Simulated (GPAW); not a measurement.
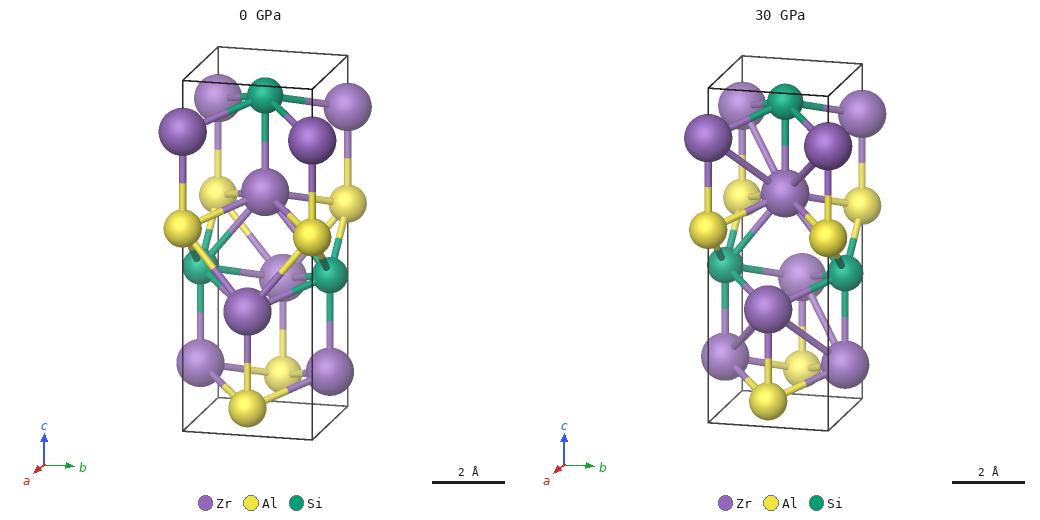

Zr2AlSi, space group Amm2 (No. 38), relaxed (cell and atoms) under a series of hydrostatic pressures; the conventional cell is drawn at the lowest and the highest, to one scale (sticks follow a distance rule). The start was a structure listed in the Materials Project. It needn't be the stable form of this composition.

Alike in all runs: GPAW 26.7.0; functional PBEsol; potentials PAW data sets generated in the run's folder for this functional; cutoff 600 eV; k mesh 5 × 5 × 5 on the run's cell of 4 atoms; occupations fermi-dirac, width 0.05 eV; no spin polarisation; no spin-orbit coupling.

| pressure (GPa) | volume (Å³/atom) | a (Å) | b (Å) | c (Å) |
| --- | --- | --- | --- | --- |
| 0.0 | 18.317 | 3.845 | 3.753 | 10.153 |
| 2.0 | 18.045 | 3.829 | 3.730 | 10.109 |
| 5.0 | 17.677 | 3.806 | 3.696 | 10.052 |
| 9.9 | 17.141 | 3.779 | 3.642 | 9.964 |
| 20.0 | ? | ? | ? | ? |
| 30.0 | 15.521 | 3.688 | 3.476 | 9.687 |

### Fit a third-order Birch-Murnaghan equation to the rows given and use it to fill in the volume that is left out.

The fit gives V0 = 18.32 Å³/atom, B0 = 131 GPa and B0′ = 3.9, which puts the volume at 20.0 GPa at 16.24 Å³/atom. The run gave volume 16.234 Å³/atom; a 3.731 Å; b 3.546 Å; c 9.815 Å.

### Which axis yields most up to 30 GPa?

The b axis: a −4.1 %, b −7.4 %, c −4.6 %, against −15.3 % in volume.

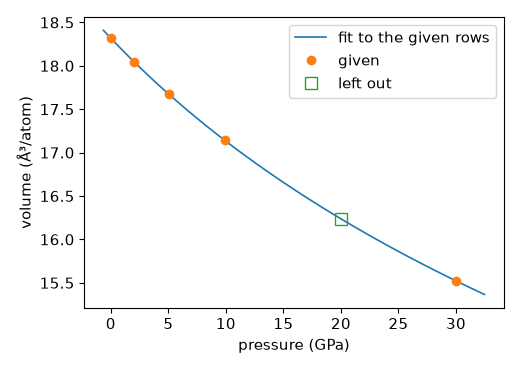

Volume against pressure, with the fit. The structure was kept in its own symmetry, so a change to another phase within this range wouldn't be seen.

Caveat: the real-space grid changes only in steps as the cell moves.

Run times: 6 timed runs behind this (PBEsol cell relaxation; inputs of 4 atoms) took 6 to 11 min of wall time each (median 9.6 min), on one thread of Arm Neoverse V1. The hosts were shared with other jobs.
